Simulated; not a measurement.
## H_i (10-fold void) (−1) in a 128-atom cell of C (Fd-3m)

Aim: the structure, spin and electronic states of H_i (10-fold void) in C (Fd-3m) with charge −1. The model is a cell of 128 host atoms with 1 H put in.

Calculated with an electronic-structure code; plane-wave PAW DFT, PBEsol; relaxation and single points of a defect supercell at fixed charge in a uniform background.

## (1) Starting point

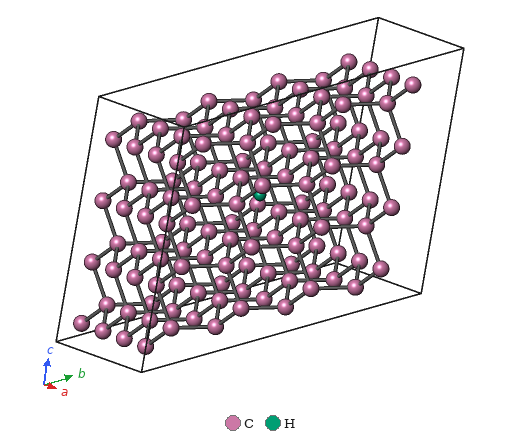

The starting structure, seen slightly off an axis (carbon pink, hydrogen teal).

The cell holds 129 atoms: 128 C and 1 H. Cell: a = 10.052 Å, b = 10.052 Å, c = 10.052 Å, α = 60.0°, β = 60.0°, γ = 60.0°. It derives from C (space group Fd-3m). Nearest the centre at fractional (0.188, 0.688, 0.688): H129 at 0.00 Å, C61 at 1.54 Å, C55 at 1.54 Å, C31 at 1.54 Å, C63 at 1.54 Å, C54 at 1.78 Å, C56 at 1.78 Å, C62 at 1.78 Å. The cell carries charge −1.

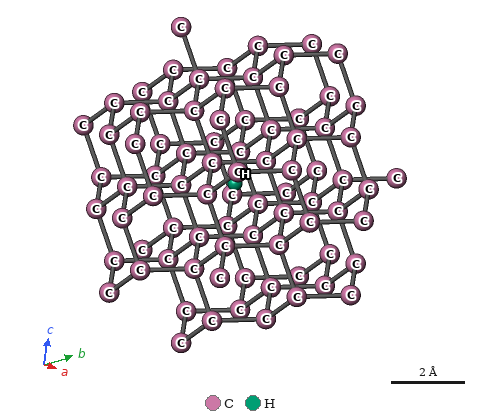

The atoms within 5 Å of the centre.

Screening for the image-charge correction: ε∞ = 5.87, ε0 = 5.87, computed on the host (DFPT, PBEsol).

The cell's shortest repeat is 10.1 Å.

## (2) Relaxing the atoms, PBEsol

Random displacements of about 0.05 Å break the site symmetry at the start, so that the relaxation can reach a distorted minimum if there is one. Forces are taken at one point at (¼, ¼, ¼). The cell holds 1 electron more than the neutral one, with a uniform background that keeps it neutral on the whole.

File qm1.relax/input.yaml:

```yaml
crystal:
  lattice:
    - [0.0, 7.10752372, 7.10752372]
    - [7.10752372, 0.0, 7.10752372]
    - [7.10752372, 7.10752372, 0.0]
  atoms:
    - { symbol: C, position: [0.0, 0.0, 0.0] }
    - { symbol: C, position: [0.0625, 0.0625, 0.0625] }
[... 2 atom lines left out ...]
    - { symbol: C, position: [0.0, 0.0, 0.5] }
    - { symbol: C, position: [0.0625, 0.0625, 0.5625] }
    - { symbol: C, position: [0.0, 0.0, 0.75] }
[... 9 atom lines left out ...]
    - { symbol: C, position: [0.0, 0.5, 0.0] }
    - { symbol: C, position: [0.0625, 0.5625, 0.0625] }
[... 3 atom lines left out ...]
    - { symbol: C, position: [0.0625, 0.5625, 0.5625] }
    - { symbol: C, position: [0.0, 0.5, 0.75] }
    - { symbol: C, position: [0.0625, 0.5625, 0.8125] }
    - { symbol: C, position: [0.0, 0.75, 0.0] }
[... 3 atom lines left out ...]
    - { symbol: C, position: [0.0, 0.75, 0.5] }
    - { symbol: C, position: [0.0625, 0.8125, 0.5625] }
    - { symbol: C, position: [0.0, 0.75, 0.75] }
    - { symbol: C, position: [0.0625, 0.8125, 0.8125] }
[... 2 atom lines left out ...]
    - { symbol: C, position: [0.25, 0.0, 0.25] }
[... 1 atom line left out ...]
    - { symbol: C, position: [0.25, 0.0, 0.5] }
[... 1 atom line left out ...]
    - { symbol: C, position: [0.25, 0.0, 0.75] }
[... 1 atom line left out ...]
    - { symbol: C, position: [0.25, 0.25, 0.0] }
[... 5 atom lines left out ...]
    - { symbol: C, position: [0.25, 0.25, 0.75] }
    - { symbol: C, position: [0.3125, 0.3125, 0.8125] }
    - { symbol: C, position: [0.25, 0.5, 0.0] }
[... 3 atom lines left out ...]
    - { symbol: C, position: [0.25, 0.5, 0.5] }
    - { symbol: C, position: [0.3125, 0.5625, 0.5625] }
    - { symbol: C, position: [0.25, 0.5, 0.75] }
    - { symbol: C, position: [0.3125, 0.5625, 0.8125] }
    - { symbol: C, position: [0.25, 0.75, 0.0] }
[... 1 atom line left out ...]
    - { symbol: C, position: [0.25, 0.75, 0.25] }
    - { symbol: C, position: [0.3125, 0.8125, 0.3125] }
    - { symbol: C, position: [0.25, 0.75, 0.5] }
    - { symbol: C, position: [0.3125, 0.8125, 0.5625] }
    - { symbol: C, position: [0.25, 0.75, 0.75] }
    - { symbol: C, position: [0.3125, 0.8125, 0.8125] }
[... 14 atom lines left out ...]
    - { symbol: C, position: [0.5, 0.25, 0.75] }
[... 5 atom lines left out ...]
    - { symbol: C, position: [0.5, 0.5, 0.5] }
    - { symbol: C, position: [0.5625, 0.5625, 0.5625] }
    - { symbol: C, position: [0.5, 0.5, 0.75] }
[... 3 atom lines left out ...]
    - { symbol: C, position: [0.5, 0.75, 0.25] }
[... 1 atom line left out ...]
    - { symbol: C, position: [0.5, 0.75, 0.5] }
[... 1 atom line left out ...]
    - { symbol: C, position: [0.5, 0.75, 0.75] }
[... 6 atom lines left out ...]
    - { symbol: C, position: [0.8125, 0.0625, 0.5625] }
    - { symbol: C, position: [0.75, 0.0, 0.75] }
[... 10 atom lines left out ...]
    - { symbol: C, position: [0.8125, 0.5625, 0.0625] }
[... 6 atom lines left out ...]
    - { symbol: C, position: [0.75, 0.75, 0.0] }
[... 5 atom lines left out ...]
    - { symbol: C, position: [0.75, 0.75, 0.75] }
    - { symbol: C, position: [0.8125, 0.8125, 0.8125] }
    - { symbol: H, position: [0.1875, 0.6875, 0.6875] }
  host:
    repeats: [4, 4, 4]
    atoms:
      - { symbol: C, position: [0.0, 0.0, 0.0] }
      - { symbol: C, position: [0.25, 0.25, 0.25] }
total_charge: -1
basis:
  ecutwfc: 420
  xc_grid: 2
hamiltonian:
  xc: pbesol
  pseudopotentials: { kind: paw, paw: { folder: soft_1 }, xc_functional: pbe }
kpoints:
  mp_grid: { grid: [1, 1, 1], shift: [0.25, 0.25, 0.25] }
scf:
  occupations: { method: fixed }
  max_iter: 100
output:
  forces: true
  charged_corrections:
    epsilon: 5.87
    static_epsilon: 5.87
    defect_position: [0.1875, 0.6875, 0.6875]
relax:
  f_tol: 0.02
  max_steps: 80
  random_displacement: { amplitude: 0.05, seed: 17 }
checkpoint:
  write: "../qm1.relax.run"
  compress: false
  write_wavefunctions: true
  write_every: 100000
```

Run with:

```sh
dft run input.yaml --threads 4 --pin off --max-ram 7536MiB --backend cpu --events-out ev --progress --plain --runs-dir out
```

Numbers of over 12 decimals in the logs are rounded to 6 here.

The log of the run:

```text
[... repeated set-up lines and file paths are left out, and long positions are rounded to six places ...]
Engine: dft, aarch64-unknown-linux-gnu
Pseudopotentials: kind: paw
Pseudopotential: C, paw, valence charge 4, recommended cutoff 420 eV (normal), soft_1/C.paw
Pseudopotential: H, paw, valence charge 1, recommended cutoff 420 eV (normal), soft_1/H.paw
Functional definition: PBEsol
  exchange = pbesol_x
  correlation = pbesol_c
Crystal: 129 atoms, lattice volume = 718.100 Å³
Basis set: ecut = 420 eV, 14163 PW (Γ), exchange–correlation on 144×144×144 points (8 copies of the dense FFT grid, shifted against one another)
Bands: 386, of which v1, the nominal top of the filled ones, is band 257 counted from 1 (256 counted from 0)
Symmetry: 1 space group operations
k-points: 1
Non-local potential: C, projectors of the file, l = 0: 2, l = 1: 2, l = 2: 1
Non-local potential: H, projectors of the file, l = 0: 2, l = 1: 1
PAW form: soft (Blöchl's): semilocal exchange-correlation on the pseudo side does not see the compensation charge
PAW frozen core: C, regenerated for the run's functional, and the local potential with it (the file was generated under x = pbe(κ = 0.804, μ = 0.219515), c = pbe(β = 0.066725))
PAW one-centre angular grid: C, 110 points (default); XC on 64 Gauss nodes
PAW one-centre angular grid: H, 110 points (default); XC on 64 Gauss nodes
Initial density: superposition of atomic densities (chi_scale 0.1, normalization cell, long waves kept (reshape's long-wave potential 0.04 eV rms))
Initial wavefunctions: pseudopotential atomic-orbital guess
Functional: x = pbesol(κ = 0.804, μ = 0.123457), c = pbesol(β = 0.046)
SCF iter   1: F=—  HF=-31593.590773 eV  |F-HF|=—  |Δ(HF+E_count)|=         —  Δρ=1.40e-1  dr2=1.00e2  ethr=3.10e-3  ⟨swp⟩=4.0  Hψ=1311  notcnv=0  defer=120
preconditioner: auto → Resta (q_TF=auto, 2.580 Å⁻¹)  ε∞=4.3  [insulator: Δε(μ)=2.115 eV  Ē_g=17.257 eV  n_scr=180 (ndim 8)  ℏωp=31.4 eV  f_vac=0.000  ε∞_Penn≈4.3]
SCF iter   2: F=—  HF=-31566.593447 eV  |F-HF|=—  |Δ(HF+E_count)|=    2.70e1  Δρ=7.60e-2  dr2=2.99e1  ethr=3.10e-3  ⟨swp⟩=2.0  Hψ=660  notcnv=0  defer=120
SCF iter   3: F=—  HF=-31555.119808 eV  |F-HF|=—  |Δ(HF+E_count)|=    1.15e1  Δρ=6.60e-3  dr2=1.73e-1  ethr=3.10e-3  ⟨swp⟩=2.0  Hψ=532  notcnv=0  defer=120
SCF iter   4: F=—  HF=-31555.208705 eV  |F-HF|=—  |Δ(HF+E_count)|=   8.89e-2  Δρ=2.17e-3  dr2=2.34e-2  ethr=3.37e-5  ⟨swp⟩=4.0  Hψ=528  notcnv=0  defer=127
SCF iter   5: F=—  HF=-31555.218483 eV  |F-HF|=—  |Δ(HF+E_count)|=   9.78e-3  Δρ=3.45e-4  dr2=9.62e-4  ethr=4.55e-6  ⟨swp⟩=3.0  Hψ=698  notcnv=0  defer=127
SCF iter   6: F=—  HF=-31555.217843 eV  |F-HF|=—  |Δ(HF+E_count)|=   6.40e-4  Δρ=8.55e-5  dr2=3.60e-5  ethr=1.87e-7  ⟨swp⟩=3.0  Hψ=482  notcnv=0  defer=127
SCF iter   7: F=-31555.217852 eV  HF=-31555.217852 eV  |F-HF|=3.06e-7  |Δ(HF+E_count)|=   8.81e-6  Δρ=1.96e-5  dr2=1.75e-6  ethr=1.95e-9  ⟨swp⟩=4.0  Hψ=949  notcnv=0
SCF 1 converged in 7 iterations: F = -31555.217852 eV  dr2 = 1.75e-6
  greatest PAW one-centre occupation: 0.658 electrons in one spin orbital (limit 2), on the C atom at site 55 (counted from 0), in its partial waves of l = 0
relax step   1: F+E_penalty+E_count = -31555.21785173 eV  Δ(F+E_penalty+E_count) = +0.000e0 eV  max|allowed force component| = 3.476e0 eV/Å  Δτ_max = 0.0000 Å  (7 SCF iters, dr2 threshold 1.00e-5 eV, accepted)
[... the SCF cycles and remarks between the steps are left out from here to the last step ...]
relax step   2: F+E_penalty+E_count = -31561.20676091 eV  Δ(F+E_penalty+E_count) = -5.989e0 eV  max|allowed force component| = 1.906e0 eV/Å  Δτ_max = 0.0660 Å  (5 SCF iters, dr2 threshold 1.00e-4 eV, accepted)
relax step   3: F+E_penalty+E_count = -31562.49880677 eV  Δ(F+E_penalty+E_count) = -1.292e0 eV  max|allowed force component| = 2.949e-1 eV/Å  Δτ_max = 0.0345 Å  (5 SCF iters, dr2 threshold 1.00e-4 eV, accepted)
relax step   4: F+E_penalty+E_count = -31562.53350950 eV  Δ(F+E_penalty+E_count) = -3.470e-2 eV  max|allowed force component| = 1.241e-1 eV/Å  Δτ_max = 0.0085 Å  (4 SCF iters, dr2 threshold 5.43e-6 eV, accepted)
relax step   5: F+E_penalty+E_count = -31562.53530906 eV  Δ(F+E_penalty+E_count) = -1.800e-3 eV  max|allowed force component| = 8.045e-2 eV/Å  Δτ_max = 0.0038 Å  (4 SCF iters, dr2 threshold 9.62e-7 eV, accepted)
relax step   6: F+E_penalty+E_count = -31562.53692320 eV  Δ(F+E_penalty+E_count) = -1.614e-3 eV  max|allowed force component| = 6.526e-2 eV/Å  Δτ_max = 0.0095 Å  (4 SCF iters, dr2 threshold 1.15e-6 eV, accepted)
relax step   7: F+E_penalty+E_count = -31562.53833964 eV  Δ(F+E_penalty+E_count) = -1.416e-3 eV  max|allowed force component| = 3.632e-2 eV/Å  Δτ_max = 0.0106 Å  (4 SCF iters, dr2 threshold 1.79e-6 eV, accepted)
relax step   8: F+E_penalty+E_count = -31562.53863481 eV  Δ(F+E_penalty+E_count) = -2.952e-4 eV  max|allowed force component| = 1.264e-2 eV/Å  Δτ_max = 0.0046 Å  (4 SCF iters, dr2 threshold 4.09e-7 eV, accepted)
iter 1 solved again at ethr=2.57e-11 eV; its pass at ethr=3.10e-3 eV (dr2=1.32e-7 eV) is discarded
SCF iter   1: F=—  HF=-31562.538625 eV  |F-HF|=—  |Δ(HF+E_count)|=         —  Δρ=5.06e-6  dr2=1.32e-7  ethr=2.57e-11  ⟨swp⟩=1.0  Hψ=864  notcnv=0  defer=120
SCF iter   2: F=-31562.538635 eV  HF=-31562.538635 eV  |F-HF|=8.20e-9  |Δ(HF+E_count)|=   9.57e-6  Δρ=2.87e-6  dr2=4.17e-8  ethr=1.95e-11  ⟨swp⟩=2.0  Hψ=913  notcnv=0
SCF 9 converged in 2 iterations: F = -31562.538635 eV  dr2 = 4.17e-8
relax step   9: F+E_penalty+E_count = -31562.53863483 eV  Δ(F+E_penalty+E_count) = -2.193e-8 eV  max|allowed force component| = 1.264e-2 eV/Å  Δτ_max = 0.0000 Å  (2 SCF iters, accepted)
NSCF: frozen V_eff on 1 k-points
the band table was solved once a step of the walk had ended and its energy, with any forces and stress, was formed, with the checks that follow a solve (1868 applications of the Hamiltonian). They found nothing against the state; [...]
SCF converged after 2 iterations
Free energy (F): -31562.538635 eV
Harris-Foulkes:  -31562.538635 eV  (|F-HF|=8.20e-9)
Internal energy: -31562.538635 eV  (E = F + TS)
E sigma→0 (E₀):  -31562.538635 eV
Fermi energy:    16.491029 eV
--- Per-component energies (eV) ---
  E_band       = 2318.537941
  E_kinetic    = 11588.869009
  E_local      = -6975.970311  (includes V_loc(G=0)·N_el)
  E_nonlocal   = 2946.442735
  E_hartree    = 1662.701552
  E_xc         = -6101.965694
  E_vxc        = -7561.609455  (∫ρ·V_xc dr)
  E_paw        = -12302.086116  (= ΣΔE_a)
  E_vpaw       = -1004.598590  (= ΣTr[D̂ρ^β])
  E_aug_tail   = 0.001474  (compensation charges beyond the density's cutoff)
  E_ewald      = -22383.232146
  E_core_change = 2.700862  (= ΣΔE_core)
  E_smearing   = -0.000000  (= −TS)
  E_closure    = 0.000000  (closes the sum)
  E_deformation_potential = -21.851357  (in the stress; not in F)
  Σ components = -31562.538635   (vs F -31562.538635, Δ=0.00e0)
--- Forces (eV/Å), atoms counted from 1 ---
  atom   1  C      0.00086634     0.00019472    -0.00015662
  atom   2  C      0.00178326    -0.00044768     0.00177011
  [... 27 atoms left out ...]
  atom  30  C      0.00105991    -0.00276318    -0.00010503
  atom  31  C      0.00868465    -0.00092394    -0.01263704
  atom  32  C     -0.00215809     0.00610993    -0.00417841
  [... 21 atoms left out ...]
  atom  54  C     -0.00481695     0.00093579    -0.00068446
  atom  55  C      0.00355188     0.00535676    -0.00748750
  atom  56  C      0.00390237     0.00036917    -0.00246353
  [... 4 atoms left out ...]
  atom  61  C     -0.00050390     0.00185211    -0.00290727
  atom  62  C     -0.00045223     0.00421499     0.00594241
  atom  63  C      0.00098618     0.00210883    -0.00612545
  [... 65 atoms left out ...]
  atom 129  H      0.00041089     0.01185402    -0.00706456
  max |Σ_I F_I| component: 6.51e-5 eV/Å
--- Charged-cell corrections in eV (Makov–Payne, q = -1.000 e, ε = 5.870) ---
  F (periodic)     = -31562.538635  (uncorrected; the corrections below are reported, never added to it)
  E_corr1          = +0.395605  (monopole, q²α_M/2εL)
  F Makov-Payne    = -31562.143030  (F + E_corr1; no measured alignment; for a localised charge, not one spread in a band: unchecked)
  no potential alignment in this run, which stands beside a crystal: run the host's input off dft write-host-input, and read the two finished runs by dft place-levels (neither reads a slab, a wire or a sheet, whose cell leaves a vacuum)
--- Band table (eV) ---
  k-point 0: bands = ["-8.0611", "-7.1895", "-6.6429", "-6.6049", [... 378 left out ...] "24.5190", "24.5236", "24.5240", "24.5289"]
--- Relaxed structure (9 steps of the walk, 9 accepted, 0 SCFs on fresh bases) ---
  F+E_penalty+E_count = -31562.53863483 eV   max|allowed force component| = 1.264e-2 eV/Å
  atoms:
    - { symbol: C, position: [0.000130, 0.000245, -0.000389] }
    - { symbol: C, position: [0.062559, 0.062830, 0.062210] }
    [... 27 atoms left out ...]
    - { symbol: C, position: [0.060807, 0.814936, 0.560261] }
    - { symbol: C, position: [0.004879, 0.748699, 0.748013] }
    - { symbol: C, position: [0.060867, 0.814675, 0.813996] }
    [... 21 atoms left out ...]
    - { symbol: C, position: [0.314657, 0.561028, 0.560360] }
    - { symbol: C, position: [0.248629, 0.504639, 0.748171] }
    - { symbol: C, position: [0.314397, 0.561079, 0.813972] }
    [... 4 atoms left out ...]
    - { symbol: C, position: [0.248629, 0.748865, 0.503941] }
    - { symbol: C, position: [0.314381, 0.814629, 0.560429] }
    - { symbol: C, position: [0.249366, 0.749596, 0.748920] }
    [... 65 atoms left out ...]
    - { symbol: H, position: [0.186334, 0.687029, 0.686207] }
```

Wall time 1.9 min (4 threads of Arm Neoverse V1, shared host); peak memory 1.9 GiB; 6.9 min of CPU time.

Relaxation path:

```csv
step,energy less that of the first step (eV),largest force component (eV/Å)
1,0.0000,3.4758
2,-5.9889,1.9064
3,-7.2810,0.2949
4,-7.3157,0.1241
5,-7.3175,0.0805
6,-7.3191,0.0653
7,-7.3205,0.0363
8,-7.3208,0.0126
9,-7.3208,0.0126
```

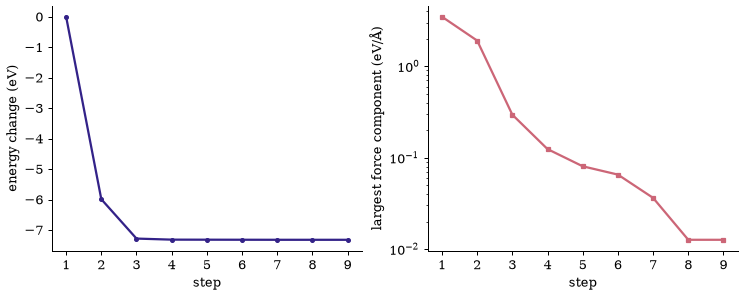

Energy and largest force along the relaxation.

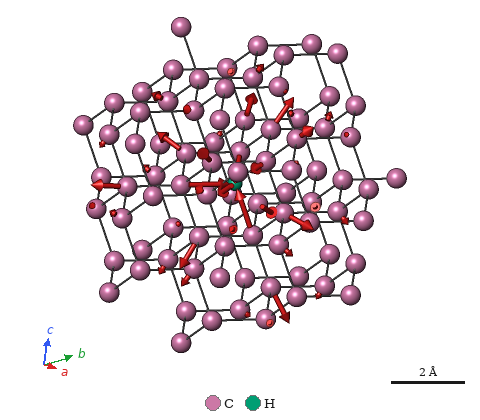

Displacements in the relaxation from the typed sites near the centre, exaggerated, the mean shift taken out; the longest in the cell stands for 0.04 Å.

The atoms that moved most (Å, from the sites as typed, ahead of the random displacement, the mean shift of all atoms taken out):

```csv
atom,dx,dy,dz,length
C31,-0.023,0.023,0.023,0.040
C55,0.020,-0.021,0.021,0.036
C61,0.020,0.020,-0.020,0.035
C128,0.020,-0.014,-0.013,0.028
C48,-0.013,0.020,-0.013,0.027
C60,-0.013,-0.013,0.020,0.027
C32,0.027,0.001,0.001,0.027
C30,0.002,-0.026,0.003,0.026
```

The largest force component ends at 0.0126 eV/Å, within the tolerance of 0.02 eV/Å. The energy fell by 7.32 eV, counted from the randomly displaced start.

Neighbours of H129 at the end:

```csv
atom,distance (Å)
C31,1.489
C61,1.496
C55,1.497
C63,1.545
C30,1.787
C24,1.789
C54,1.790
C32,1.816
C62,1.817
C56,1.818
```

(Part 1 of 2 ends here.)

[Logs are printed without paths, hosts, clocks, repeated set-up lines and the standing remarks that a program may print on its own settings, such as how far it seeks lower states.]

[Hosts, paths, dates, database ids (printed as entryN), source tags and the programs' standing remarks are cut or masked in the printed files.]

[A defect's name tells the site on which it was built; relaxed atoms can leave that site.]

[For some hosts the program warned that the k-mesh of the response run may be too coarse for force constants and the static dielectric constant; such warnings are not shown here.]
